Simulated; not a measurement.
Run report: Si₁₆O₃₁F, geometry relaxation (part 1 of 3)

Si₁₆O₃₁F (defect cell, 48 atoms in the cell), computed with DFT PBE, scalar-relativistic, plane waves, PAW, spin-polarised.

The structure derives from an entry of the Crystallography Open Database.

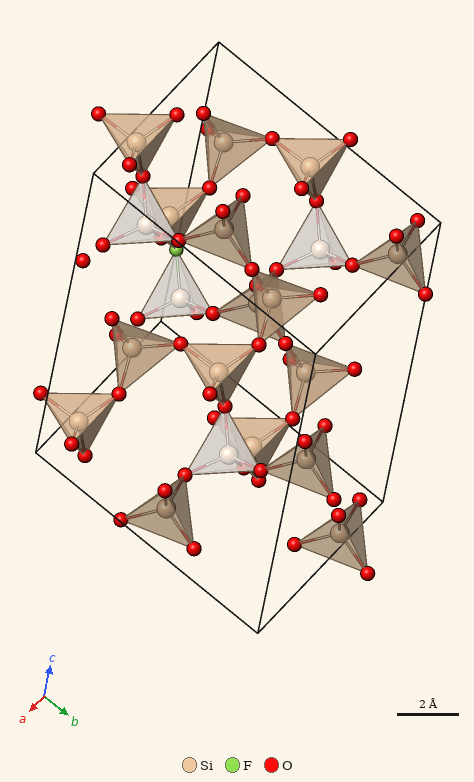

*The starting structure (polyhedral view of the cell of the calculation, seen at an oblique angle; polyhedra are completed across the faces of the cell). An atom can appear more than once, as a periodic image.*

### The input
```yaml
crystal:
  lattice:
    - [-4.9329, 4.9329, 6.4645]
    - [4.9329, -4.9329, 6.4645]
    - [4.9329, 4.9329, -6.4645]
  atoms:
    - { symbol: Si, position: [0.658853, 0.158852, 0.317705] }
    - { symbol: Si, position: [0.158852, 0.658853, 0.317705] }
    - { symbol: Si, position: [0.158852, 0.158852, 0.817705] }
    - { symbol: Si, position: [0.658853, 0.658853, 0.817705] }
    - { symbol: Si, position: [0.783853, 0.466148, 0.0] }
    - { symbol: Si, position: [0.283852, 0.966147, 0.0] }
    - { symbol: Si, position: [0.283852, 0.466148, 0.5] }
    - { symbol: Si, position: [0.783853, 0.966147, 0.5] }
    - { symbol: Si, position: [0.0827867624, 0.0881079337, 0.1781479635], spin: 0.5 }
    - { symbol: Si, position: [0.591148, 0.591148, 0.182295] }
    - { symbol: Si, position: [0.591148, 0.091148, 0.682295] }
    - { symbol: Si, position: [0.091148, 0.591148, 0.682295] }
    - { symbol: Si, position: [0.716147, 0.033853, 0.0] }
    - { symbol: Si, position: [0.216148, 0.533853, 0.0] }
    - { symbol: Si, position: [0.2192535822, 0.0318452066, 0.5003772054], spin: 0.5 }
    - { symbol: Si, position: [0.716147, 0.533853, 0.5] }
    - { symbol: F, position: [0.075909826, 0.0309338263, 0.3119509943], spin: 0.5 }
    - { symbol: O, position: [0.58325, 0.535135, 0.316455] }
    - { symbol: O, position: [0.58325, 0.035135, 0.816455] }
    - { symbol: O, position: [0.08325, 0.535135, 0.816455] }
    - { symbol: O, position: [0.660135, 0.34368, 0.451885] }
    - { symbol: O, position: [0.1619470329, 0.8460360547, 0.4522269206], spin: 0.5 }
    - { symbol: O, position: [0.160135, 0.34368, 0.951885] }
    - { symbol: O, position: [0.660135, 0.84368, 0.951885] }
    - { symbol: O, position: [0.46868, 0.016795, 0.183545] }
    - { symbol: O, position: [0.96868, 0.516795, 0.183545] }
    - { symbol: O, position: [0.96868, 0.016795, 0.683545] }
    - { symbol: O, position: [0.46868, 0.516795, 0.683545] }
    - { symbol: O, position: [0.641795, 0.45825, 0.048115] }
    - { symbol: O, position: [0.1486751774, 0.9650002928, 0.0553112772], spin: 0.5 }
    - { symbol: O, position: [0.141795, 0.45825, 0.548115] }
    - { symbol: O, position: [0.641795, 0.95825, 0.548115] }
    - { symbol: O, position: [0.79175, 0.108205, 0.451885] }
    - { symbol: O, position: [0.29175, 0.608205, 0.451885] }
    - { symbol: O, position: [0.29175, 0.108205, 0.951885] }
    - { symbol: O, position: [0.79175, 0.608205, 0.951885] }
    - { symbol: O, position: [0.714865, 0.16675, 0.183545] }
    - { symbol: O, position: [0.214865, 0.66675, 0.183545] }
    - { symbol: O, position: [0.216930509, 0.1632255607, 0.6851854531], spin: 0.5 }
    - { symbol: O, position: [0.714865, 0.66675, 0.683545] }
    - { symbol: O, position: [0.9058613243, 0.0961623317, 0.0488899499], spin: 0.5 }
    - { symbol: O, position: [0.40632, 0.589865, 0.048115] }
    - { symbol: O, position: [0.4117951772, 0.090047556, 0.5504407469], spin: 0.5 }
    - { symbol: O, position: [0.90632, 0.589865, 0.548115] }
    - { symbol: O, position: [0.2309254437, 0.2815447904, 0.319175451], spin: 0.5 }
    - { symbol: O, position: [0.733205, 0.78132, 0.316455] }
    - { symbol: O, position: [0.733205, 0.28132, 0.816455] }
    - { symbol: O, position: [0.233205, 0.78132, 0.816455] }
magnetization:
  spin_polarized: true
basis:
  ecutwfc: 420
  fft_grid_basis: typed
kpoints:
  mp_grid: { grid: [2, 2, 2] }
hamiltonian:
  xc: pbe
  pseudopotentials: { kind: paw }
scf:
  occupations: { method: gaussian, width: 0.05 }
output:
  forces: true
  stress: false
  eigenvalues: false
  bader: false
  write_density: false
  volumetric_format: npy
  populations: true
relax:
  adjacent_minimum: "off"
  max_steps: 30
  f_tol: 0.05
```

Machine: 4 threads of Intel Xeon @ 2.50GHz (Skylake/Cascade Lake), 32 GiB of memory available, shared host.

Run as:
```bash
dft run input.yaml --threads 4 --pin off --max-ram 10240MiB --backend cpu --events-out ev --progress --plain --runs-dir out
```

### The program's output
```
settings of this run that can trade accuracy for cost: output.eigenvalues: false. Do not mix this run's numbers with those of runs without the same settings; the input reference describes each key
Engine: dft, x86_64-unknown-linux-gnu
Pseudopotentials: kind: paw
Pseudopotential: Si, paw, valence charge 4, recommended cutoff 420 eV (normal), Si.paw
Pseudopotential: F, paw, valence charge 7, recommended cutoff 420 eV (normal), F.paw
Pseudopotential: O, paw, valence charge 6, recommended cutoff 420 eV (normal), O.paw
Functional definition: PBE
  parameter kappa = 0.804
  parameter beta = 0.06672455060314922
  exchange = pbe_x(kappa = kappa, mu = beta*pi^2/3)
  correlation = pbe_c(beta = beta)
Crystal: 48 atoms, lattice volume = 629.216 Å³
Basis set: ecut = 420 eV, 12345 PW (Γ), exchange–correlation on 128×128×128 points (8 copies of the dense FFT grid, shifted against one another)
Bands: 179, of which v1, the nominal top of the filled ones, is band 129 counted from 1 (128 counted from 0)
Symmetry: 1 space group operations
Space group: P1 (ITA 1), of the structure as read, at distance tolerance 8.6e-5 Å
Magnetic group: BNS 1.1 (UNI 1), of the structure as read, at distance tolerance 8.6e-5 Å
k-points: 8
Non-local potential: Si, projectors of the file, l = 0: 2, l = 1: 2, l = 2: 2
Non-local potential: F, projectors of the file, l = 0: 2, l = 1: 2, l = 2: 1
Non-local potential: O, projectors of the file, l = 0: 2, l = 1: 2, l = 2: 1
PAW form: soft (Blöchl's): semilocal exchange-correlation on the pseudo side does not see the compensation charge
PAW one-centre angular grid: Si, 110 points (default); XC on 64 Gauss nodes
PAW one-centre angular grid: F, 110 points (default); XC on 64 Gauss nodes
PAW one-centre angular grid: O, 110 points (default); XC on 64 Gauss nodes
Initial density: superposition of atomic densities (chi_scale 0.1, normalization cell, long waves kept (reshape's long-wave potential 0.29 eV rms))
Starting moments: Σ|m| = 4.5 μB on 9 of 48 sites
Initial wavefunctions: pseudopotential atomic-orbital guess
Functional: x = pbe(κ = 0.804, μ = 0.2195149727645171), c = pbe(β = 0.06672455060314922)
SCF iter   1: F=—  HF=-28651.966051 eV  |F-HF|=—  |Δ(HF+E_count)|=         —  Δρ=7.18e-2 (↑6.54e-2 ↓7.18e-2)  dr2=1.10e2  dr2_m=1.58e0  M=0.242 μB ∫|m|=0.570 μB  β_m=0.30  ethr=3.10e-3  ⟨swp⟩=6.6  Hψ=12762  notcnv=0  defer=209
preconditioner: auto → Kerker (q_TF=auto, 2.350 Å⁻¹)  [metal: Δε(μ)=0.032 eV  Ē_g=14.308 eV  σ=0.050 eV  W_gap=0.33  n_scr=152 (ndim 8)  ℏωp=20.6 eV  f_vac=0.040  D(μ)=10.38/eV (n_scr^D=58)]
spin=Collinear: Kerker preconditioning applied to the charge; magnetization (m = ρ↑ − ρ↓) channel mixes plain (no charge-response kernel on spin).
SCF iter   2: F=—  HF=-28629.708556 eV  |F-HF|=—  |Δ(HF+E_count)|=    2.23e1  Δρ=3.89e-2 (↑3.50e-2 ↓3.89e-2)  dr2=3.71e1  dr2_m=7.95e-1  M=0.407 μB ∫|m|=0.573 μB  β_m=0.30  ethr=3.10e-3  ⟨swp⟩=3.0  Hψ=5546  notcnv=0  defer=706
SCF iter   3: F=—  HF=-28621.253798 eV  |F-HF|=—  |Δ(HF+E_count)|=    8.45e0  Δρ=2.00e-2 (↑2.00e-2 ↓1.90e-2)  dr2=6.77e0  dr2_m=4.04e-1  M=0.355 μB ∫|m|=0.464 μB  β_m=0.30  ethr=3.10e-3  ⟨swp⟩=3.1  Hψ=5539  notcnv=0  defer=706
SCF iter   4: F=—  HF=-28620.162792 eV  |F-HF|=—  |Δ(HF+E_count)|=    1.09e0  Δρ=7.24e-3 (↑7.24e-3 ↓6.58e-3)  dr2=1.26e0  dr2_m=2.03e-1  M=0.289 μB ∫|m|=0.378 μB  β_m=0.30  ethr=2.63e-3  ⟨swp⟩=3.0  Hψ=5042  notcnv=0  defer=706
SCF iter   5: F=—  HF=-28620.087220 eV  |F-HF|=—  |Δ(HF+E_count)|=   7.56e-2  Δρ=5.82e-3 (↑5.82e-3 ↓5.60e-3)  dr2=6.07e-1  dr2_m=1.03e-1  M=0.336 μB ∫|m|=0.393 μB  β_m=0.30  ethr=4.88e-4  ⟨swp⟩=3.6  Hψ=2812  notcnv=0  defer=706
SCF iter   6: F=—  HF=-28620.096026 eV  |F-HF|=—  |Δ(HF+E_count)|=   8.81e-3  Δρ=3.64e-3 (↑3.05e-3 ↓3.64e-3)  dr2=1.25e-1  dr2_m=4.94e-2  M=0.434 μB ∫|m|=0.470 μB  β_m=0.30  ethr=2.36e-4  ⟨swp⟩=4.6  Hψ=4781  notcnv=0  defer=706
SCF iter   7: F=—  HF=-28620.088960 eV  |F-HF|=—  |Δ(HF+E_count)|=   7.07e-3  Δρ=2.41e-3 (↑2.29e-3 ↓2.41e-3)  dr2=4.91e-2  dr2_m=2.55e-2  M=0.502 μB ∫|m|=0.528 μB  β_m=0.30  ethr=4.86e-5  ⟨swp⟩=3.2  Hψ=4940  notcnv=0  defer=708
SCF iter   8: F=—  HF=-28620.097896 eV  |F-HF|=—  |Δ(HF+E_count)|=   8.94e-3  Δρ=1.80e-3 (↑1.80e-3 ↓1.68e-3)  dr2=3.05e-2  dr2_m=1.36e-2  M=0.576 μB ∫|m|=0.597 μB  β_m=0.30  ethr=1.91e-5  ⟨swp⟩=2.0  Hψ=4170  notcnv=0  defer=706
SCF iter   9: F=—  HF=-28620.107451 eV  |F-HF|=—  |Δ(HF+E_count)|=   9.55e-3  Δρ=1.28e-3 (↑1.28e-3 ↓1.20e-3)  dr2=5.93e-3  dr2_m=7.81e-3  M=0.639 μB ∫|m|=0.657 μB  β_m=0.30  ethr=1.19e-5  ⟨swp⟩=2.4  Hψ=4413  notcnv=0  defer=708
SCF iter  10: F=—  HF=-28620.112404 eV  |F-HF|=—  |Δ(HF+E_count)|=   4.95e-3  Δρ=1.03e-3 (↑1.03e-3 ↓9.83e-4)  dr2=3.83e-3  dr2_m=5.14e-3  M=0.704 μB ∫|m|=0.722 μB  β_m=0.30  ethr=2.31e-6  ⟨swp⟩=2.1  Hψ=3629  notcnv=0  defer=706
SCF iter  11: F=—  HF=-28620.117634 eV  |F-HF|=—  |Δ(HF+E_count)|=   5.23e-3  Δρ=8.01e-4 (↑7.55e-4 ↓8.01e-4)  dr2=8.64e-4  dr2_m=3.41e-3  M=0.739 μB ∫|m|=0.757 μB  β_m=0.30  ethr=1.49e-6  ⟨swp⟩=2.1  Hψ=4409  notcnv=0  defer=706
SCF iter  12: F=—  HF=-28620.120810 eV  |F-HF|=—  |Δ(HF+E_count)|=   3.18e-3  Δρ=6.26e-4 (↑6.15e-4 ↓6.26e-4)  dr2=4.49e-4  dr2_m=2.14e-3  M=0.748 μB ∫|m|=0.769 μB  β_m=0.30  ethr=3.36e-7  ⟨swp⟩=2.6  Hψ=4641  notcnv=0  defer=706
Mixer restart at iter 12: flushing history
spin-set hold released at iteration 12 (site moments contracting): the magnetisation degrees of freedom join the quasi-Newton model from the next iteration; the mixer history was flushed
SCF iter  13: F=—  HF=-28620.122861 eV  |F-HF|=—  |Δ(HF+E_count)|=   2.05e-3  Δρ=4.82e-4 (↑4.82e-4 ↓4.75e-4)  dr2=3.76e-4  dr2_m=1.27e-3  M=0.750 μB ∫|m|=0.772 μB  β_m=0.65  ethr=1.75e-7  ⟨swp⟩=2.7  Hψ=4407  notcnv=0  defer=707
SCF iter  14: F=—  HF=-28620.125832 eV  |F-HF|=—  |Δ(HF+E_count)|=   2.97e-3  Δρ=6.12e-5 (↑5.91e-5 ↓6.12e-5)  dr2=1.72e-4  dr2_m=1.26e-5  M=0.750 μB ∫|m|=0.781 μB  β_m=0.82  ethr=1.46e-7  ⟨swp⟩=3.6  Hψ=5957  notcnv=0  defer=706
SCF iter  15: F=—  HF=-28620.125816 eV  |F-HF|=—  |Δ(HF+E_count)|=   1.53e-5  Δρ=2.26e-5 (↑2.26e-5 ↓2.07e-5)  dr2=5.68e-5  dr2_m=2.49e-7  M=0.750 μB ∫|m|=0.781 μB  β_m=0.91  ethr=2.43e-8  ⟨swp⟩=2.4  Hψ=8124  notcnv=0
SCF iter  16: F=—  HF=-28620.125808 eV  |F-HF|=—  |Δ(HF+E_count)|=   8.64e-6  Δρ=1.92e-5 (↑1.73e-5 ↓1.92e-5)  dr2=1.81e-5  dr2_m=3.52e-7  M=0.750 μB ∫|m|=0.781 μB  β_m=0.96  ethr=2.21e-8  ⟨swp⟩=3.6  Hψ=6828  notcnv=0
SCF iter  17: F=-28620.125800 eV  HF=-28620.125805 eV  |F-HF|=5.47e-6  |Δ(HF+E_count)|=   2.73e-6  Δρ=1.43e-5 (↑1.43e-5 ↓1.26e-5)  dr2=7.48e-6  dr2_m=5.29e-8  M=0.750 μB ∫|m|=0.781 μB  ethr=7.03e-9  ⟨swp⟩=3.4  Hψ=6567  notcnv=0
SCF 1 converged in 17 iterations: F = -28620.125800 eV  dr2 = 7.48e-6
  greatest PAW one-centre occupation: 0.954 electrons in one spin orbital (limit 2), on the F atom at site 16 (counted from 0), in its partial waves of l = 0
relax step   1: F+E_penalty+E_count = -28620.12579958 eV  Δ(F+E_penalty+E_count) = +0.000e0 eV  max|allowed force component| = 4.476e0 eV/Å  Δτ_max = 0.0000 Å  (17 SCF iters, dr2 threshold 6.25e-5 eV, accepted)
Initial density: handed on by an earlier stage of this run
Starting moments: Σ|m| = 4.5 μB on 9 of 48 sites; this step starts from the density that it was given
Initial wavefunctions: those handed on with the density
iter 1 solved again at ethr=1.89e-5 eV; its pass at ethr=3.10e-3 eV (dr2=4.85e-2 eV) is discarded
SCF iter   1: F=—  HF=-28620.564721 eV  |F-HF|=—  |Δ(HF+E_count)|=         —  Δρ=2.06e-3 (↑1.67e-3 ↓2.06e-3)  dr2=5.08e-2  dr2_m=5.22e-3  M=0.750 μB ∫|m|=0.781 μB  β_m=0.30  ethr=1.89e-5  ⟨swp⟩=2.2  Hψ=10430  notcnv=0  defer=699
preconditioner: auto → Kerker (q_TF=auto, 2.350 Å⁻¹)  [metal: Δε(μ)=0.028 eV  Ē_g=16.762 eV  σ=0.050 eV  W_gap=0.30  n_scr=152 (ndim 8)  ℏωp=23.6 eV  f_vac=0.142  D(μ)=3.70/eV (n_scr^D=14)]
spin=Collinear: Kerker preconditioning applied to the charge; magnetization (m = ρ↑ − ρ↓) channel mixes plain (no charge-response kernel on spin).
SCF iter   2: F=—  HF=-28620.560716 eV  |F-HF|=—  |Δ(HF+E_count)|=   4.00e-3  Δρ=1.49e-3 (↑1.24e-3 ↓1.49e-3)  dr2=3.04e-2  dr2_m=2.84e-3  M=0.750 μB ∫|m|=0.781 μB  β_m=0.65  ethr=1.89e-5  ⟨swp⟩=1.5  Hψ=2173  notcnv=0  defer=699
SCF iter   3: F=—  HF=-28620.554870 eV  |F-HF|=—  |Δ(HF+E_count)|=   5.85e-3  Δρ=2.87e-4 (↑2.87e-4 ↓2.74e-4)  dr2=3.86e-3  dr2_m=1.31e-5  M=0.750 μB ∫|m|=0.783 μB  β_m=0.65  ethr=1.18e-5  ⟨swp⟩=2.0  Hψ=3903  notcnv=0  defer=699
SCF iter   4: F=—  HF=-28620.554150 eV  |F-HF|=—  |Δ(HF+E_count)|=   7.20e-4  Δρ=1.33e-4 (↑1.29e-4 ↓1.33e-4)  dr2=1.58e-3  dr2_m=2.11e-5  M=0.750 μB ∫|m|=0.783 μB  β_m=0.83  ethr=1.50e-6  ⟨swp⟩=2.1  Hψ=3871  notcnv=0  defer=699
SCF iter   5: F=—  HF=-28620.553828 eV  |F-HF|=—  |Δ(HF+E_count)|=   3.21e-4  Δρ=6.66e-5 (↑6.47e-5 ↓6.66e-5)  dr2=3.74e-4  dr2_m=6.22e-7  M=0.750 μB ∫|m|=0.783 μB  β_m=0.91  ethr=6.14e-7  ⟨swp⟩=2.1  Hψ=3542  notcnv=0  defer=699
SCF iter   6: F=—  HF=-28620.553765 eV  |F-HF|=—  |Δ(HF+E_count)|=   6.33e-5  Δρ=4.25e-5 (↑4.25e-5 ↓4.14e-5)  dr2=1.16e-4  dr2_m=6.43e-7  M=0.750 μB ∫|m|=0.782 μB  β_m=0.95  ethr=1.46e-7  ⟨swp⟩=2.2  Hψ=3765  notcnv=0  defer=699
SCF iter   7: F=-28620.553726 eV  HF=-28620.553753 eV  |F-HF|=2.69e-5  |Δ(HF+E_count)|=   1.22e-5  Δρ=3.06e-5 (↑3.05e-5 ↓3.06e-5)  dr2=4.32e-5  dr2_m=4.15e-8  M=0.750 μB ∫|m|=0.782 μB  ethr=3.89e-8  ⟨swp⟩=2.2  Hψ=9040  notcnv=0
SCF 2 converged in 7 iterations: F = -28620.553726 eV  dr2 = 4.32e-5
relax step   2: F+E_penalty+E_count = -28620.55372563 eV  Δ(F+E_penalty+E_count) = -4.279e-1 eV  max|allowed force component| = 3.062e0 eV/Å  Δτ_max = 0.0475 Å  (7 SCF iters, dr2 threshold 1.00e-4 eV, accepted)
[... from here on the SCF iterations and repeated set-up lines of each step are left out, up to the last step ...]
SCF 3 converged in 7 iterations: F = -28621.138808 eV  dr2 = 5.30e-6
relax step   3: F+E_penalty+E_count = -28621.13880751 eV  Δ(F+E_penalty+E_count) = -5.851e-1 eV  max|allowed force component| = 1.295e0 eV/Å  Δτ_max = 0.2000 Å  (7 SCF iters, dr2 threshold 1.00e-4 eV, accepted)
SCF 4 converged in 6 iterations: F = -28621.500653 eV  dr2 = 2.92e-5
relax step   4: F+E_penalty+E_count = -28621.50065295 eV  Δ(F+E_penalty+E_count) = -3.618e-1 eV  max|allowed force component| = 2.063e0 eV/Å  Δτ_max = 0.2000 Å  (6 SCF iters, dr2 threshold 1.00e-4 eV, accepted)
SCF 5 converged in 6 iterations: F = -28621.819975 eV  dr2 = 8.91e-6
relax step   5: F+E_penalty+E_count = -28621.81997517 eV  Δ(F+E_penalty+E_count) = -3.193e-1 eV  max|allowed force component| = 1.045e0 eV/Å  Δτ_max = 0.1957 Å  (6 SCF iters, dr2 threshold 1.00e-4 eV, accepted)
SCF 6 converged in 5 iterations: F = -28621.943832 eV  dr2 = 4.47e-5
relax step   6: F+E_penalty+E_count = -28621.94383203 eV  Δ(F+E_penalty+E_count) = -1.239e-1 eV  max|allowed force component| = 1.441e0 eV/Å  Δτ_max = 0.1277 Å  (5 SCF iters, dr2 threshold 1.00e-4 eV, accepted)
SCF 7 converged in 6 iterations: F = -28622.099282 eV  dr2 = 1.57e-5
relax step   7: F+E_penalty+E_count = -28622.09928156 eV  Δ(F+E_penalty+E_count) = -1.554e-1 eV  max|allowed force component| = 3.510e-1 eV/Å  Δτ_max = 0.2000 Å  (6 SCF iters, dr2 threshold 1.00e-4 eV, accepted)
SCF 8 converged in 8 iterations: F = -28622.168360 eV  dr2 = 5.41e-7
relax step   8: F+E_penalty+E_count = -28622.16836046 eV  Δ(F+E_penalty+E_count) = -6.908e-2 eV  max|allowed force component| = 2.785e-1 eV/Å  Δτ_max = 0.2000 Å  (8 SCF iters, dr2 threshold 7.70e-6 eV, accepted)
SCF 9 converged in 8 iterations: F = -28622.203243 eV  dr2 = 1.74e-7
relax step   9: F+E_penalty+E_count = -28622.20324317 eV  Δ(F+E_penalty+E_count) = -3.488e-2 eV  max|allowed force component| = 1.443e-1 eV/Å  Δτ_max = 0.0908 Å  (8 SCF iters, dr2 threshold 4.85e-6 eV, accepted)
SCF 10 converged in 6 iterations: F = -28622.209903 eV  dr2 = 2.94e-6
relax step  10: F+E_penalty+E_count = -28622.20990264 eV  Δ(F+E_penalty+E_count) = -6.659e-3 eV  max|allowed force component| = 1.034e-1 eV/Å  Δτ_max = 0.0754 Å  (6 SCF iters, dr2 threshold 5.60e-6 eV, accepted)
SCF 11 converged in 7 iterations: F = -28622.209435 eV  dr2 = 7.47e-7
```

The run behind this (48 atoms in its input) took 6.5 min of wall time on 4 threads of Intel Xeon Platinum 8259CL (Skylake/Cascade Lake). The machine was shared, and the program was a development build.
